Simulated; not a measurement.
# Ge_O (−1) in a 72-atom cell of ZnO (P6_3mc), part 2 of 2

How does the lattice of ZnO (P6_3mc) respond to Ge_O at charge −1, and which states lie at the filling edge? The model is a cell of 72 host atoms with 1 O taken out and 1 Ge put in.

Plane-wave PAW DFT, r2SCAN; relaxation and single points of a defect supercell at fixed charge in a uniform background.

So far: The starting structure; Relaxation, r2SCAN.

### 2. Relaxation, r2SCAN (continued)

Level of this step: plane-wave PAW DFT, r2SCAN; relaxation of all atoms of a defect supercell at fixed charge in a uniform background; PAW set soft_1.

The steps of the relaxation:

| step | energy less that of the first step (eV) | largest force component (eV/Å) |
| --- | --- | --- |
| 1 | 0.0000 | 6.9132 |
| 2 | -3.7843 | 1.6843 |
| 3 | -4.7425 | 0.8869 |
| 4 | -5.0993 | 0.2977 |
| 5 | -5.0873 | 0.5512 |
| 6 | -5.1283 | 0.0532 |
| 7 | -5.1265 | 0.1140 |
| 8 | -5.1318 | 0.0200 |

Relaxation steps 5, 7 were tried and not accepted.

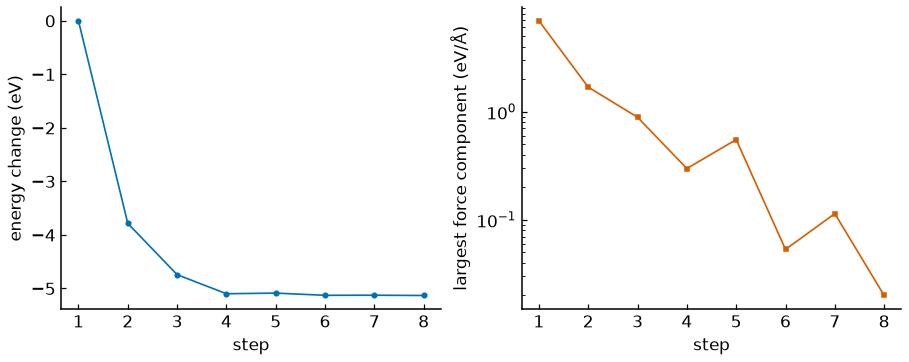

Energy and largest force along the relaxation.

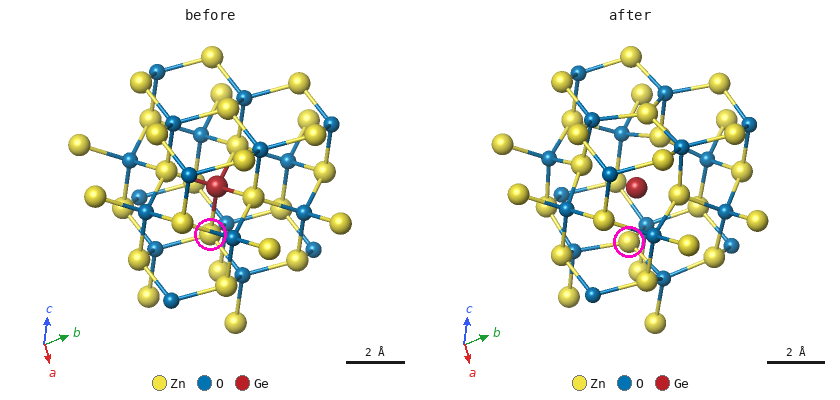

Before and after: the atoms that start within 5 Å of the centre. Zn33, which moves most, is ringed if it is among them.

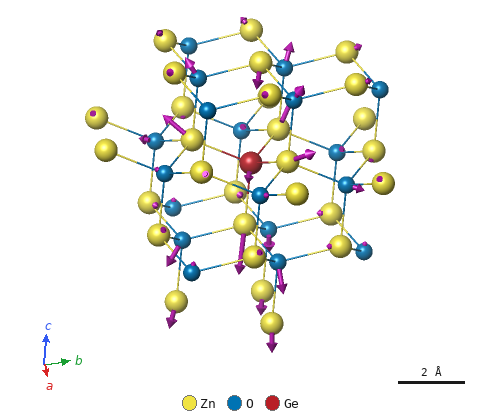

Displacements in the relaxation from the typed sites near the centre, exaggerated, the mean shift taken out; the longest in the cell stands for 0.42 Å.

The atoms that moved most (Å, from the sites as typed, ahead of the random displacement, the mean shift of all atoms taken out):

| atom | dx | dy | dz | length |
| --- | --- | --- | --- | --- |
| Zn33 | 0.046 | -0.014 | -0.418 | 0.421 |
| Zn38 | -0.221 | 0.119 | 0.213 | 0.330 |
| Zn30 | -0.091 | -0.231 | 0.153 | 0.291 |
| Zn62 | 0.155 | 0.185 | 0.137 | 0.278 |
| O60 | 0.100 | 0.056 | -0.229 | 0.256 |
| O28 | 0.006 | -0.101 | -0.221 | 0.244 |
| Zn58 | 0.029 | 0.017 | -0.200 | 0.203 |
| O40 | -0.077 | 0.043 | 0.182 | 0.203 |

The largest force component ends at 0.0200 eV/Å, within the tolerance of 0.02 eV/Å. The energy fell by 5.13 eV, counted from the randomly displaced start.

Neighbours of Ge35 at the end:

```
atom  distance (Å)
Zn33         2.277
Zn30         2.280
Zn62         2.281
Zn38         2.326
Zn37         3.169
 O27         3.265
 O59         3.276
 O43         3.285
 O11         3.286
 O36         3.295
 O28         3.345
```

### 3. Single point

Defect states can disperse in a cell of this size, so the energy is taken again at a 2×2×2 shifted mesh, on the relaxed structure. This run also reports how far each state near the gap is spread, and the spin density at the nuclei.

The sampling is now a 2×2×2 shifted mesh.

The input, qm1_M1.point/input.yaml:

```yaml
crystal:
  checkpoint: "../qm1_M1.relax.run"
  host: checkpoint
total_charge: -1
basis:
  ecutwfc: 500
  xc_grid: 2
hamiltonian:
  xc: r2scan
  pseudopotentials: { kind: paw, paw: { folder: soft_1 } }
kpoints:
  mp_grid: { grid: [2, 2, 2], shift: [0.5, 0.5, 0.5] }
magnetization:
  spin_polarized: true
  initial_magnetization: 1
  spin_locking: { lock_magnetization: hard }
scf:
  occupations: { method: fermi_dirac, width: 0.01 }
  max_iter: 100
output:
  forces: true
  eigenvalues: true
  charged_corrections:
    epsilon: [5.3, 5.3, 5.34]
    static_epsilon: [10.07, 10.07, 10.93]
    defect_position: [0.555556, 0.444444, 0.439946]
  eigenstates: { localisation: true }
  populations: true
  efg: {}
checkpoint:
  read: "../qm1_M1.relax.run"
  write: "../qm1_M1.point.run"
  compress: false
  write_wavefunctions: false
  write_every: 100000
```

Command:

```bash
dft run input.yaml --threads 4 --pin off --max-ram 15073MiB --backend cpu --events-out ev --progress --plain --runs-dir out
```

Numbers of over 12 decimals in the logs are rounded to 6 here.

The program printed:

```text
[...]
crystal.checkpoint: the structure is that of <dir>, a `relax` run, at its step 8: its result, under r2scan at a charge of -1 e; 72 atoms read, 0 with a starting moment; crystal.structure_sha256 for this input is
[...]
Crystal: 72 atoms, lattice volume = 850.248 Å³
Basis set: ecut = 500 eV, 21561 PW (Γ), exchange–correlation on 144×144×160 points (8 copies of the dense FFT grid, shifted against one another)
Bands: 401, of which v1, the nominal top of the filled ones, is band 329 counted from 1 (328 counted from 0)
Symmetry: 1 space group operations
[...]
k-points: 4 of 8 (time reversal used)
[...]
Stability of the state it starts from, as read at its close in the collinear treatment: not read, because the mixer in use, unlike msr1, does not test its closes by its own steps (another_mixer); its run was given moments
Starting moments: Σ|m| = 1 μB on 72 of 72 sites; this step starts from the density that it was given
[...]
SCF iter  15: F=-143938.150582 eV  HF=-143938.150582 eV  |F-HF|=1.07e-8  |Δ(HF+E_count)|=   2.19e-8  Δρ=1.06e-6 (↑9.99e-7 ↓1.06e-6)  dr2=3.48e-8  dr2_τ=9.42e-11  dr2_m=4.10e-10  M=1.000 μB ∫|m|=1.121 μB  ethr=1.24e-11  ⟨swp⟩=4.1  Hψ=10944  notcnv=0
SCF 1 converged in 15 iterations: F = -143938.150582 eV  dr2 = 3.48e-8
[...]
this state was not tested for a lower state beside it, because the mixer in use, unlike msr1, does not test its closes by its own steps (another_mixer; see scf.mixing.algorithm and scf.lower_state_search)
SCF converged after 15 iterations
Magnetization: 1.0000 μB (329.0000 up, 328.0000 down)
Absolute magnetization: 1.1331 μB (∫|ρ↑−ρ↓|, with the PAW one-centre terms)
[...]
Per-site moments (μB) at R_I (Å): [(4.053827796208295e-5, 0.808757), (6.720659230710752e-5, 0.809204), (0.0036155, 0.791425), [... 69 left out ...]
Free energy (F): -143938.150582 eV
[...]
Internal energy: -143938.150278 eV  (E = F + TS)
E sigma→0 (E₀):  -143938.150430 eV
Entropy (-TS):   -0.000304 eV (-0.004 meV/atom)
Fermi energy:    8.968169 (↑ 9.077616, ↓ 8.968169) eV
[...]
--- Forces (eV/Å), atoms counted from 1 ---
  atom   1  Zn    -0.02832332     0.00493483     0.00432350
  atom   2  Zn     0.00772244    -0.00190563    -0.01000617
  [... 8 atoms left out ...]
  atom  11  O     -0.01608558     0.00975651    -0.00673891
  [... 15 atoms left out ...]
  atom  27  O     -0.04173400     0.03061988    -0.01144172
  [... 2 atoms left out ...]
  atom  30  Zn    -0.03589980    -0.06193491     0.00980499
  [... 2 atoms left out ...]
  atom  33  Zn    -0.04465849    -0.00229698    -0.04078659
  [... 1 atom left out ...]
  atom  35  Ge     0.08109097     0.05595581     0.06177324
  [... 1 atom left out ...]
  atom  37  Zn     0.01725908     0.01963695     0.01799553
  atom  38  Zn    -0.04380864    -0.03026667     0.00069415
  [... 4 atoms left out ...]
  atom  43  O      0.01383343    -0.03342643    -0.00086444
  [... 15 atoms left out ...]
  atom  59  O      0.06762336    -0.01784140    -0.02838909
  [... 2 atoms left out ...]
  atom  62  Zn    -0.06832983    -0.07063669    -0.04434593
  [... 10 atoms left out ...]
  max |Σ_I F_I| component: 7.58e-3 eV/Å
--- PAW observables at the nuclei: V_zz in 10²¹ V/m², potentials from the cell's mean, atoms counted from 1 ---
  [... 20 lines on atoms farther from the defect left out ...]
  atom  11  O  V_zz =    +1.677394   η = 0.8522   by run symmetry: allowed
            electrostatic potential = -624.195785 V   contact ρ = 2155.835832 e/Å³   contact ρ_s (e/Å³): all electrons +0.397658, valence +0.461469
  [... 30 lines on atoms farther from the defect left out ...]
  atom  27  O  V_zz =    +1.436338   η = 0.8102   by run symmetry: allowed
[...]
atom  30  Zn V_zz =    -2.429242   η = 0.2319   by run symmetry: allowed
[...]
atom  33  Zn V_zz =    -1.204432   η = 0.5683   by run symmetry: allowed
[...]
atom  35  Ge V_zz =   +23.070532   η = 0.1654   by run symmetry: allowed
[...]
atom  37  Zn V_zz =    +3.026470   η = 0.1685   by run symmetry: allowed
[...]
atom  38  Zn V_zz =    +5.555447   η = 0.2610   by run symmetry: allowed
[...]
atom  43  O  V_zz =    +1.527004   η = 0.6341   by run symmetry: allowed
[...]
atom  59  O  V_zz =    -1.740285   η = 0.8642   by run symmetry: allowed
[...]
atom  62  Zn V_zz =    -1.748135   η = 0.4446   by run symmetry: allowed
[...]
F Makov-Payne    = n/a  (the rows are of the electrons' constant alone; dft place-levels tells what screens the charge)
[...]
--- Band table (eV; the first three rows and the last of 8) ---
[...]
[... further k-points left out ...]
--- Löwdin populations: 72 sites ---
  site symbol       q [e]    m [muB]
     0     Zn     10.5223    -0.0007
     1     Zn     10.5217    -0.0003
  [... 8 atoms left out ...]
    10      O      7.3053     0.0425
  [... 15 atoms left out ...]
    26      O      7.3058     0.0444
  [... 2 atoms left out ...]
    29     Zn     10.5931     0.0154
  [... 2 atoms left out ...]
    32     Zn     10.5857    -0.0015
  [... 1 atom left out ...]
    34     Ge     15.7021     0.6673
  [... 1 atom left out ...]
    36     Zn     10.5323    -0.0022
    37     Zn     10.5702     0.0339
  [... 4 atoms left out ...]
    42      O      7.3028     0.0508
  [... 15 atoms left out ...]
    58      O      7.3101     0.0317
  [... 2 atoms left out ...]
    61     Zn     10.6006     0.0059
  [... 10 atoms left out ...]
  spilling = 0.009197 (of n_electrons = 657.000000)
```

The job ended after 9.1 min (4 threads of Arm Neoverse V2, shared host; peak memory 8.4 GiB).

Under r2SCAN at a 2×2×2 shifted mesh the largest force component on this structure is 0.08 eV/Å.

From eigenstates.tsv, first k-point; energies on the run's zero. The participation number counts the atoms that a state is spread over, of 72; bands count from 0.

| spin | band | energy (eV) | occupation | participation | largest share on | share |
| --- | --- | --- | --- | --- | --- | --- |
| down | 322 | 6.679 | 1.00 | 55.6 | O60 | 0.04 |
| down | 323 | 6.698 | 1.00 | 50.7 | O44 | 0.04 |
| down | 324 | 6.813 | 1.00 | 55.5 | O20 | 0.04 |
| down | 325 | 6.876 | 1.00 | 56.2 | O52 | 0.03 |
| down | 326 | 8.522 | 1.00 | 8.0 | Ge35 | 0.30 |
| down | 327 | 8.583 | 1.00 | 7.9 | Ge35 | 0.30 |
| down | 328 | 9.261 | 0.00 | 7.5 | Ge35 | 0.31 |
| down | 329 | 9.976 | 0.00 | 65.2 | Ge35 | 0.05 |
| down | 330 | 10.794 | 0.00 | 56.8 | Ge35 | 0.04 |
| down | 331 | 10.878 | 0.00 | 56.0 | O39 | 0.03 |
| down | 332 | 11.082 | 0.00 | 67.4 | O19 | 0.02 |
| up | 323 | 6.688 | 1.00 | 50.5 | O44 | 0.04 |
| up | 324 | 6.805 | 1.00 | 55.1 | O20 | 0.04 |
| up | 325 | 6.864 | 1.00 | 55.2 | O52 | 0.03 |
| up | 326 | 8.326 | 1.00 | 6.8 | Ge35 | 0.33 |
| up | 327 | 8.415 | 1.00 | 7.6 | Ge35 | 0.30 |
| up | 328 | 8.486 | 1.00 | 7.3 | Ge35 | 0.31 |
| up | 329 | 9.956 | 0.00 | 66.8 | Ge35 | 0.04 |
| up | 330 | 10.723 | 0.00 | 59.0 | O48 | 0.03 |
| up | 331 | 10.862 | 0.00 | 56.2 | O39 | 0.03 |
| up | 332 | 11.067 | 0.00 | 67.8 | O19 | 0.02 |
| up | 333 | 11.581 | 0.00 | 58.2 | O52 | 0.03 |

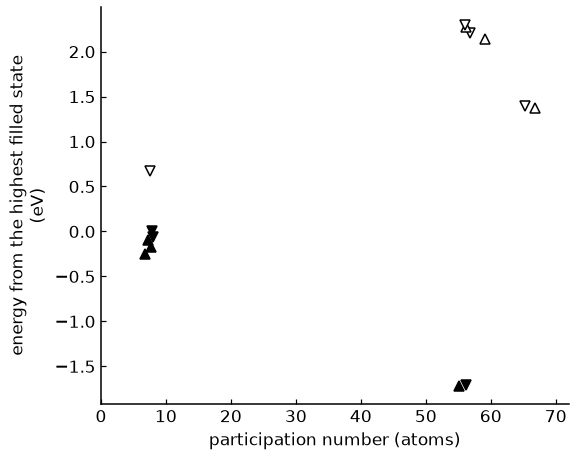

States next to the filling edge at the first k-point: energy against spread. Filled marks are occupied, open marks empty; triangles up and down are the spins.

Under r2SCAN at the first k-point of a 2×2×2 shifted mesh, the highest filled state is spin down, spread over 8 of 72 atoms, and the lowest empty one, 0.68 eV above it, is spin down, spread over 8 of 72 atoms.

Valence electrons by atom (Löwdin), nearest atoms first, with the excess over far atoms of the same element, which can also hold differences between inequivalent host sites (the log counts sites from 0):

```
atom  distance from the centre (Å)  electrons  excess
Ge35                          0.12     15.702       -
Zn62                          2.23     10.601   0.079
Zn30                          2.24     10.593   0.072
Zn38                          2.28     10.570   0.049
Zn33                          2.40     10.586   0.064
Zn37                          3.05     10.532   0.011
 O27                          3.27      7.306  -0.019
 O59                          3.27      7.310  -0.014
```

The largest moments in the atoms' spheres: Ge35 0.16, O43 0.05, O27 0.04, O11 0.04, Zn38 0.04, O59 0.03 μB.

Contact couplings A = (2/3) μ0 ge μB gN μN ρs / (2S h), for each element's most abundant magnetic isotope:

| atom | isotope | distance from the centre (Å) | contact spin density (e/Å³) | A (MHz) |
| --- | --- | --- | --- | --- |
| Zn38 | 67Zn | 2.28 | 3.36 | 139.7 |
| Zn30 | 67Zn | 2.24 | 1.51 | 62.9 |
| O27 | 17O | 3.27 | 0.541 | -48.6 |
| O43 | 17O | 3.28 | 0.526 | -47.2 |
| O11 | 17O | 3.29 | 0.398 | -35.7 |
| O59 | 17O | 3.27 | 0.377 | -33.8 |
| Zn62 | 67Zn | 2.23 | 0.460 | 19.1 |
| O36 | 17O | 3.39 | 0.189 | -17.0 |
| Zn33 | 67Zn | 2.40 | -0.358 | -14.9 |
| Zn46 | 67Zn | 4.98 | 0.300 | 12.5 |

From the caveats of place-levels on the r2SCAN run of this state at a 2×2×2 shifted mesh, each cut to its opening words:

- charge −1 (1 μB): it parts from the run at its places by a charge that spreads by about 1.6 Å along one vector (1.5 Å or more is wide), by the spins about the atoms, where the [...]
- charge −1 (1 μB): a band-filling correction moves a carrier to the host's band edge, which changes its energy by -0.555 eV
- charge −1 (1 μB): its displacements don't fall off away from the defect: farther atoms stand 0.052 Å off the host's places
- charge −1 (1 μB): flagged: stability check not made

### 4. Results

```
charge                                                                 : −1
total moment                                                           : 1.00 μB, locked in the input
energy gained in the first finished relaxation of this state as set up : 5.13 eV, from the randomly displaced start
largest displacement from the ideal sites                              : 0.42 Å
neighbours of Ge35                                                     : Zn 2.28, Zn 2.28, Zn 2.28, Zn 2.33, Zn 3.17, O 3.26, O 3.28, O 3.28, O 3.29, O 3.30 Å
move of Ge35 off its site                                              : 0.12 Å
highest filled state at the first k-point                              : spin down, spread over 8 of 72 atoms
lowest empty state at the first k-point                                : 0.68 eV above it, spin down, spread over 8 of 72 atoms
```

What this shows: At charge −1 the cell relaxes by 5.13 eV from its start (a figure that depends in part on that start) in its first finished relaxation; after the last one (r2SCAN) atoms stand up to 0.42 Å from the ideal sites; at the first k-point the highest filled state is spread over 8 of 72 atoms and the lowest empty one lies 0.68 eV above it. place-levels (r2SCAN) holds charge −1 at 1 μB, and puts (0/−1) at 1.35 eV (with band filling) (no change of the lowest state) and (−1/−2) at 1.34 eV (with band filling) (no change of the lowest state) above the valence top, with a gap of 1.23 eV. The energy fell by 5.132 eV from the randomly displaced start; against the sites as typed, Zn33 ends farthest off, by 0.42 Å, once the mean shift is taken out. Against a neutral run at the same places, place-levels reads the difference in charge as wide (1.63 Å where it is widest against the cell, wide from 1.46 Å); the carrier so read can be that of either run. Under r2SCAN at a 2×2×2 shifted mesh, the place-levels run that reads this state adds a band-filling term of -0.55 eV, which it does where it finds carriers beyond a band edge of the host. Keep in mind: r2SCAN makes the gap too small and tends to spread out bound carriers.

[Logs are printed without paths, hosts, clocks, repeated set-up lines and the standing remarks that a program may print on its own settings, such as how far it seeks lower states.]

[Hosts, paths, dates, database ids (printed as entryN), source tags and the programs' standing remarks are cut or masked in the printed files.]

[A defect's name tells the site on which it was built; relaxed atoms can leave that site.]

[For some hosts the program warned that the k-mesh of the response run may be too coarse for force constants and the static dielectric constant; such warnings are not shown here.]
